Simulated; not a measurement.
## Run report: BaTl$_{3}$, single-point calculation

System: BaTl$_{3}$ (8 atoms in the cell).
Method: DFT PBE, scalar-relativistic, plane waves, PAW, no spin polarisation.

The structure derives from a Materials Project entry. Figures and captions count atoms from 1; the log counts them from 0 in places.

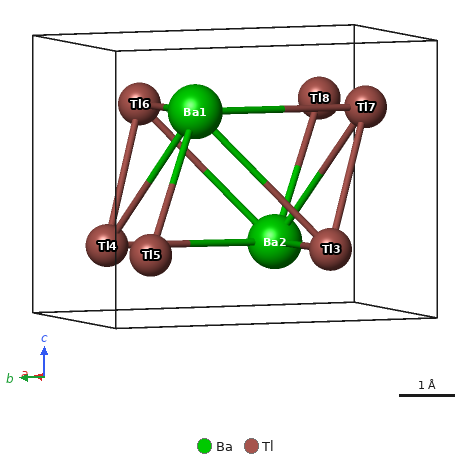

**Figure 1.** The structure (ball-and-stick view of the cell of the calculation, seen at an oblique angle; atoms are numbered from 1 in the order of the input). An atom can appear more than once, as a periodic image. Near neighbours in the periodic cell (some may lie outside the picture): Ba has 12 Tl at 3.55 to 3.95 Å; Tl has 4 Ba at 3.55 to 3.95 Å and 6 Tl at 3.21 to 3.49 Å.

### The input
```yaml
crystal:
  lattice:
    - [7.8222033998, 0.0, 0.0]
    - [-3.9111016999, 6.7742268578, 0.0]
    - [0.0, 0.0, 5.08393808]
  atoms:
    - { symbol: Ba, position: [0.33333333, 0.66666667, 0.75] }
    - { symbol: Ba, position: [0.66666667, 0.33333333, 0.25] }
    - { symbol: Tl, position: [0.14687964, 0.29375928, 0.25] }
    - { symbol: Tl, position: [0.7013566874, 0.8463957586, 0.2533098296] }
    - { symbol: Tl, position: [0.14687964, 0.85312036, 0.25] }
    - { symbol: Tl, position: [0.85312036, 0.70624072, 0.75] }
    - { symbol: Tl, position: [0.29375928, 0.14687964, 0.75] }
    - { symbol: Tl, position: [0.85312036, 0.14687964, 0.75] }
basis:
  ecutwfc: 420
  fft_grid_basis: typed
kpoints:
  mp_grid: { grid: [6, 6, 8] }
hamiltonian:
  xc: pbe
  pseudopotentials: { kind: paw }
scf:
  occupations: { method: gaussian, width: 0.05 }
output:
  forces: true
  stress: true
  eigenvalues: true
  bader: true
  write_density: true
  volumetric_format: npy
```

Launched with:
```bash
dft run input.yaml --threads 2 --pin off --max-ram 4096MiB --backend cpu --events-out ev --progress --plain --runs-dir out
```

### Output
```
Engine: dft, aarch64-unknown-linux-gnu
Pseudopotentials: kind: paw
Pseudopotential: Ba, paw, valence charge 10, recommended cutoff 420 eV (normal), Ba.paw
Pseudopotential: Tl, paw, valence charge 13, recommended cutoff 420 eV (normal), Tl.paw
Functional definition: PBE
  parameter kappa = 0.804
  parameter beta = 0.06672455060314922
  exchange = pbe_x(kappa = kappa, mu = beta*pi^2/3)
  correlation = pbe_c(beta = beta)
Crystal: 8 atoms, lattice volume = 269.395 Å³
Basis set: ecut = 420 eV, 5303 PW (Γ), exchange–correlation on 108×108×72 points (8 copies of the dense FFT grid, shifted against one another)
Bands: 59, of which v1, the nominal top of the filled ones, is band 49 counted from 1 (48 counted from 0)
Symmetry: 1 space group operations
Space group: P1 (ITA 1), of the structure as read, at distance tolerance 6.5e-5 Å
k-points: 148 of 288 (time reversal used)
Non-local potential: Ba, projectors of the file, l = 0: 3, l = 1: 2, l = 2: 2, l = 3: 2
Non-local potential: Tl, projectors of the file, l = 0: 2, l = 1: 2, l = 2: 2, l = 3: 1
PAW form: soft (Blöchl's): semilocal exchange-correlation on the pseudo side does not see the compensation charge
PAW one-centre angular grid: Ba, 194 points (default); XC on 64 Gauss nodes
PAW one-centre angular grid: Tl, 590 points (default); XC on 64 Gauss nodes
Initial density: superposition of atomic densities (neutral atoms: chi_scale 0, normalization atom), corrected by the library's trained network
Initial wavefunctions: pseudopotential atomic-orbital guess
Functional: x = pbe(κ = 0.804, μ = 0.2195149727645171), c = pbe(β = 0.06672455060314922)
SCF iter   1: F=—  HF=-80566.447276 eV  |F-HF|=—  |Δ(HF+E_count)|=         —  Δρ=1.54e-3  dr2=3.42e-2  ethr=1.77e-3  ⟨swp⟩=10.0  Hψ=41930  notcnv=0  defer=85
preconditioner: auto → Kerker (q_TF=auto, 2.305 Å⁻¹)  [metal: Δε(μ)=0.008 eV  Ē_g=11.932 eV  σ=0.050 eV  W_gap=0.09  n_scr=56 (ndim 8)  ℏωp=21.9 eV  f_vac=0.000  D(μ)=4.04/eV (n_scr^D=26)]
SCF iter   2: F=—  HF=-80566.442022 eV  |F-HF|=—  |Δ(HF+E_count)|=   5.25e-3  Δρ=1.06e-3  dr2=1.63e-2  ethr=3.49e-5  ⟨swp⟩=1.7  Hψ=11211  notcnv=0  defer=151
SCF iter   3: F=—  HF=-80566.439702 eV  |F-HF|=—  |Δ(HF+E_count)|=   2.32e-3  Δρ=3.12e-4  dr2=1.25e-3  ethr=1.66e-5  ⟨swp⟩=2.0  Hψ=9356  notcnv=0  defer=151
SCF iter   4: F=—  HF=-80566.439537 eV  |F-HF|=—  |Δ(HF+E_count)|=   1.65e-4  Δρ=1.04e-4  dr2=3.10e-5  ethr=1.28e-6  ⟨swp⟩=2.9  Hψ=14957  notcnv=0  defer=151
SCF iter   5: F=—  HF=-80566.439709 eV  |F-HF|=—  |Δ(HF+E_count)|=   1.72e-4  Δρ=2.91e-5  dr2=4.03e-6  ethr=3.16e-8  ⟨swp⟩=2.0  Hψ=14652  notcnv=0  defer=151
SCF iter   6: F=—  HF=-80566.439709 eV  |F-HF|=—  |Δ(HF+E_count)|=   4.73e-7  Δρ=8.27e-6  dr2=4.40e-7  ethr=4.11e-9  ⟨swp⟩=2.0  Hψ=9728  notcnv=0  defer=151
SCF iter   7: F=-80566.439709 eV  HF=-80566.439709 eV  |F-HF|=6.98e-10  |Δ(HF+E_count)|=   2.80e-8  Δρ=2.59e-6  dr2=3.08e-8  ethr=1.02e-10  ⟨swp⟩=10.7  Hψ=41500  notcnv=0
SCF 1 converged in 7 iterations: F = -80566.439709 eV  dr2 = 3.08e-8
  greatest PAW one-centre occupation: 0.961 electrons in one spin orbital (limit 2), on the Tl atom at site 2 (counted from 0), in its partial waves of l = 2
```

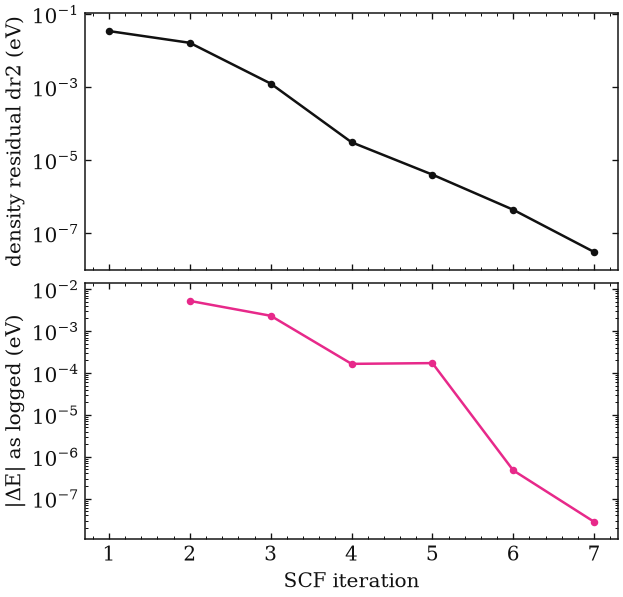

**Figure 2.** Convergence of the self-consistent field: density residual dr2 and size of the energy change against the SCF iteration. The residual falls at every step.

```
SCF converged after 7 iterations
Free energy (F): -80566.439709 eV
Harris-Foulkes:  -80566.439709 eV  (|F-HF|=6.98e-10)
Internal energy: -80566.434662 eV  (E = F + TS)
E sigma→0 (E₀):  -80566.437186 eV
Entropy (-TS):   -0.005048 eV (-0.631 meV/atom)
Fermi energy:    9.317886 eV
--- Per-component energies (eV) ---
  E_band       = -124.510450
  E_kinetic    = 2342.722157
  E_local      = -6881.936155  (includes V_loc(G=0)·N_el)
  E_nonlocal   = 2014.388578
  E_hartree    = 2619.764886
  E_xc         = -1719.732665
  E_vxc        = -1124.073148  (∫ρ·V_xc dr)
  E_paw        = -71440.920285  (= ΣΔE_a)
  E_vpaw       = -1715.141446  (= ΣTr[D̂ρ^β])
  E_aug_tail   = 0.000199  (compensation charges beyond the density's cutoff)
  E_ewald      = -7500.721378
  E_smearing   = -0.005048  (= −TS)
  E_closure    = -0.000000  (closes the sum)
  Σ components = -80566.439709   (vs F -80566.439709, Δ=0.00e0)
--- Forces (eV/Å), atoms counted from 1 ---
  atom   1  Ba    -0.03078842    -0.01077211     0.01728991
  atom   2  Ba     0.01122196    -0.02020016    -0.00084497
  atom   3  Tl    -0.01962768     0.09863468    -0.00322212
  atom   4  Tl    -0.08722031     0.03235457    -0.06099431
  atom   5  Tl     0.10342924    -0.06369625    -0.00350039
  atom   6  Tl     0.01475870    -0.11948522     0.02607159
  atom   7  Tl     0.11237570     0.06091819     0.00267588
  atom   8  Tl    -0.10414211     0.02224394     0.02252410
  max |Σ_I F_I| component: 7.07e-6 eV/Å
--- Stress (GPa, compression-positive) ---
        0.591512      -0.027845      -0.000642
       -0.027845       0.488102      -0.002641
       -0.000642      -0.002641       1.821296
  P = ⅓ Tr σ = 0.9670 GPa (9.670 kbar)
--- Band table (eV; the first three rows and the last of 148) ---
  k-point 0: bands = ["-18.9091", "-18.9022", "-4.2241", "-4.2224", "-4.2029", "-4.1591", "-4.1570", "-4.1553", "-2.4407", "-2.3954", "-2.3918", "-2.3656", "-2.3638", "-2.3251", "-2.3130", "-2.2999", "-2.2339", "-2.2220", "-2.2175", "-2.2116", "-2.0739", "-2.0419", "-2.0324", "-1.9549", "-1.9395", "-1.9346", "-1.8840", "-1.8799", "-1.8710", "-1.8571", "-1.8543", "-1.7858", "-1.7836", "-1.7756", "-1.7679", "-1.7654", "-1.7592", "-1.5415", "0.2268", "2.6909", "2.7286", "5.0411", "5.0872", "5.1131", "6.7767", "8.1964", "9.1884", "9.8006", "9.8391", "9.9951", "10.0179", "10.9240", "10.9495", "11.0673", "11.1564", "11.1748", "11.7603", "11.7691", "11.7858"]
  k-point 1: bands = ["-18.9085", "-18.9020", "-4.2211", "-4.2193", "-4.2118", "-4.1729", "-4.1586", "-4.1568", "-2.4123", "-2.3997", "-2.3845", "-2.3806", "-2.3552", "-2.3479", "-2.3459", "-2.2574", "-2.2285", "-2.2175", "-2.2101", "-2.2055", "-2.0660", "-2.0093", "-2.0016", "-1.9932", "-1.9553", "-1.9500", "-1.8945", "-1.8918", "-1.8700", "-1.8429", "-1.8406", "-1.8344", "-1.8324", "-1.7859", "-1.7703", "-1.7155", "-1.7125", "-1.5775", "0.3381", "2.7704", "2.8076", "4.7402", "4.9906", "5.0252", "6.9242", "7.9933", "8.9144", "8.9463", "9.9495", "10.0076", "10.0294", "10.8414", "10.8546", "11.2041", "11.8525", "11.9818", "12.0031", "12.1585", "12.1742"]
  k-point 2: bands = ["-18.9069", "-18.9016", "-4.2345", "-4.2138", "-4.2110", "-4.2101", "-4.1600", "-4.1583", "-2.4266", "-2.3930", "-2.3900", "-2.3599", "-2.3558", "-2.3262", "-2.3057", "-2.2214", "-2.2138", "-2.2122", "-2.2060", "-2.1964", "-2.0936", "-2.0463", "-1.9982", "-1.9924", "-1.9483", "-1.9449", "-1.9204", "-1.9150", "-1.8732", "-1.8695", "-1.8681", "-1.8072", "-1.8030", "-1.8022", "-1.7775", "-1.6849", "-1.6814", "-1.6720", "0.6731", "3.0060", "3.0412", "3.8735", "4.7814", "4.8032", "7.3320", "8.1140", "8.2291", "8.2507", "9.1538", "9.1748", "10.9305", "11.3726", "11.3734", "11.6009", "12.0847", "12.4295", "12.4388", "12.5665", "12.5723"]
  k-point 147: bands = ["-18.9042", "-18.9012", "-4.2822", "-4.2796", "-4.1900", "-4.1886", "-4.1884", "-4.1864", "-2.3842", "-2.3799", "-2.3723", "-2.3704", "-2.2940", "-2.2899", "-2.2274", "-2.2179", "-2.1945", "-2.1932", "-2.1788", "-2.1774", "-2.0545", "-2.0450", "-2.0033", "-2.0011", "-1.9988", "-1.9926", "-1.9261", "-1.9247", "-1.8732", "-1.8722", "-1.8625", "-1.8592", "-1.8323", "-1.8252", "-1.7335", "-1.7308", "-1.7237", "-1.7104", "2.1023", "2.1307", "3.6489", "3.6623", "3.8402", "3.8748", "7.5959", "7.6097", "8.6138", "8.6244", "9.2146", "9.2219", "10.3317", "10.3473", "11.1298", "11.1341", "12.1366", "12.1554", "12.3342", "12.3533", "12.9777"]
--- Bader charges: 8 sites ---
  site symbol  charge [e]  shift [e]
     0     Ba      1.1591     0.0000
     1     Ba      1.1606     0.0000
     2     Tl     -0.3836     0.0000
     3     Tl     -0.3873     0.0000
     4     Tl     -0.3850     0.0000
     5     Tl     -0.3874     0.0000
     6     Tl     -0.3884     0.0000
     7     Tl     -0.3881     0.0000
  estimated error of the sums over rays = 3.3e-4 e
```

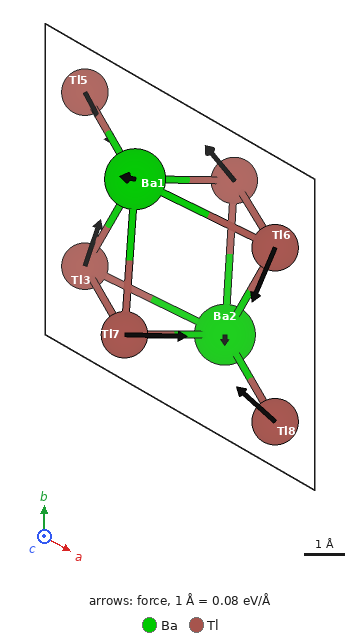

**Figure 3.** Forces on the atoms as black arrows (ball-and-stick view of the cell of the calculation, along the c axis; atoms are numbered from 1 in the order of the input). The largest act on Tl7 (0.13 eV/Å); Tl5, Tl6 (0.12 eV/Å); Tl4, Tl8 (0.11 eV/Å); Tl3 (0.10 eV/Å). The geometry is not a stationary point of this energy.

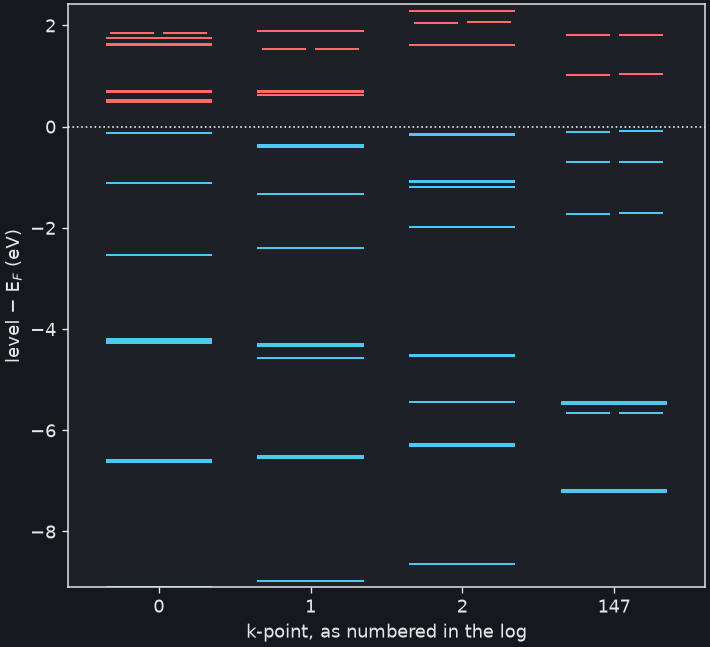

**Figure 4.** Kohn–Sham levels near the Fermi level (dotted) at the few k-points that the log prints; levels within 0.02 eV of each other stand side by side. The system is metallic on the full mesh.

### Results in brief

```csv
quantity,value
outcome,converged
space group (tolerance 0.01 Å),P1 (1)
electrons treated,98
free energy,−80566.4397 eV
Fermi energy,9.318 eV
gap on the k-point mesh,none (metallic)
pressure,0.97 GPa
largest force (length of the vector),0.128 eV/Å
hardware,"2 threads of Arm Neoverse N1, 98 GiB of memory available, shared host"
wall time,3.6 min (CPU time 7 min)
peak memory,1.6 GiB
```

Spin–orbit coupling is left out, which matters for Tl.
